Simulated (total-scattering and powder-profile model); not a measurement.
# Na₄FeO₃: one structure, two pair distribution functions

Na₄FeO₃ in the monoclinic space group Cc, a = 10.967 Å, b = 5.820 Å, c = 8.224 Å and β = 114.0°. Both functions were computed from this structure, cut at Q = 40 Å⁻¹.

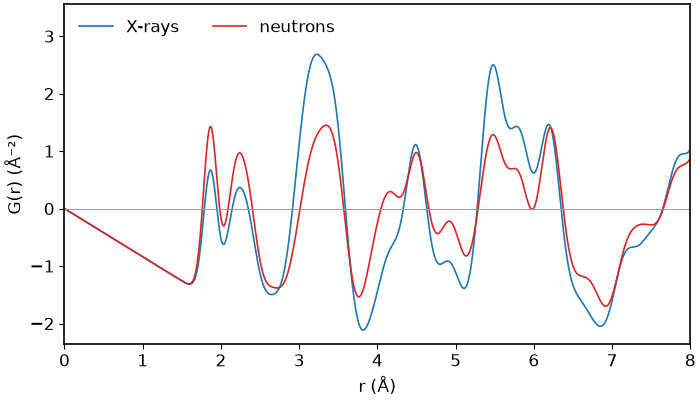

Every pair of atoms contributes at the same distance to both curves, but not with the same weight, since it counts by the product of what both atoms scatter. Fe–Fe pairs, nearest at 4.45 Å, have a weight of 4.90 with X-rays and 3.34 with neutrons (1 would be a pair of average scatterers). X-rays weigh atoms by their electrons (Fe 26, Na 11 and O 8), neutrons by nuclear scattering lengths (Fe 9.4 fm, Na 3.6 fm and O 5.8 fm).
